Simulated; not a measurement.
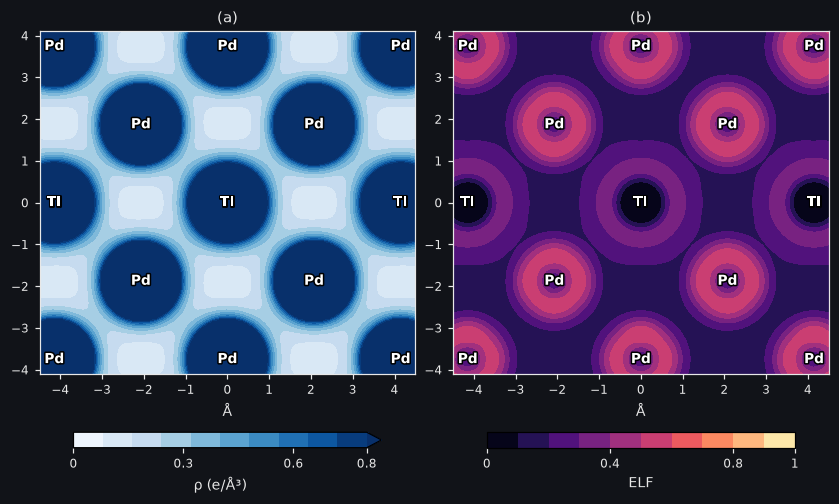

*TlPd₃. (a) valence pseudo-density; (b) electron localisation function on the (100) plane of the conventional cell.*

Space group I4/mmm; computed pressure about 8 GPa in this cell; computed without spin polarisation.

All numbers below come from an electronic-structure code, DFT PBE, scalar-relativistic, plane waves, PAW.

The density is the valence pseudo-density of a PAW calculation; it isn't the true density close to the nuclei.

**What does the map show?**

- Atoms in the plane: Tl and Pd.
- Tl–Pd (2.79 Å): ρ at the midpoint is about 0.3 e/Å³; the ELF is about 0.20 at the midpoint: no localised pair shows between them.
- Pd–Pd (2.79 Å): the density is about 0.28 e/Å³ at the midpoint; the ELF is about 0.20 at the midpoint; no shared electron pair shows on this line.
- Between the atoms the lowest density in this plane is 0.11 e/Å³.
- The features right at Pd lie inside the PAW spheres, where the map follows smoothed inner orbitals and isn't to be read closely.

**Does the calculation make it a metal, or give it a gap?**

It is gapless in this calculation (a metal or semimetal).

The PBE single point behind this (4 atoms in its input) needed 43 s of wall time on one thread of Arm Neoverse V1. Launch command: `dft run input.yaml --threads 1 --pin off --max-ram 2560MiB --backend cpu --events-out ev --progress --plain --runs-dir out`. The host was shared, so the time is rough. The program was a development build.
